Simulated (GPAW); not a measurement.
# Bands of NaF along high-symmetry lines

Villiaumite (NaF) in the cubic space group Fm3̄m, with a = 4.640 Å. These bands were taken from a PBE calculation by GPAW (a plane-wave cutoff of 600 eV). Dots are the computed points. Zero is the top of the valence band.

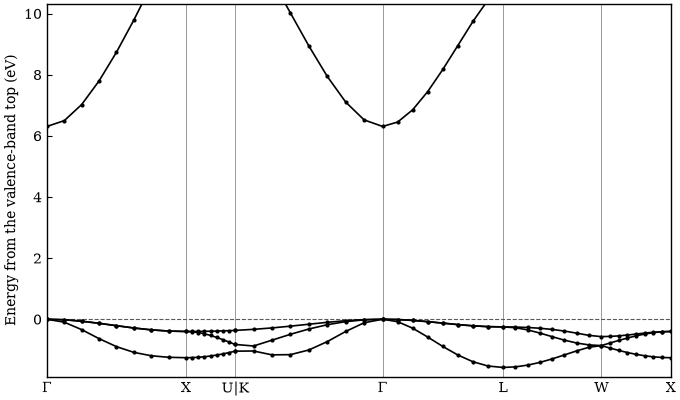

Both band edges lie at Γ on this path. The gap is 6.31 eV and direct on this path, to within 0.01 eV. The top valence bands (3 of them) reach down to −1.6 eV. Gaps from PBE tend to fall short of measured ones, often by a third or more.

```
point  highest filled (eV)  lowest empty (eV)  difference (eV)
    Γ                 0.00               6.31             6.31
    X                −0.40              13.17            13.57
    U                −0.37              12.85            13.21
    K                −0.37              12.85            13.21
    L                −0.25              10.79            11.04
    W                −0.57              13.24            13.81
```

Some of these levels lie outside the frame of the plot.

Wall times in the study that this comes from, which may hold more runs than are used here (GPAW, PBE, NaF, 2 atoms, cutoff 600 eV), all on 4 MPI ranks of Arm Neoverse V1, shared host:

| run | k-mesh | wall time |
| --- | --- | --- |
| SCF | 8×8×8 | 5 s |
| bands | – | 4.8 s |

Each time is that of one step. Some steps read the files of earlier runs, which need not all be listed here.
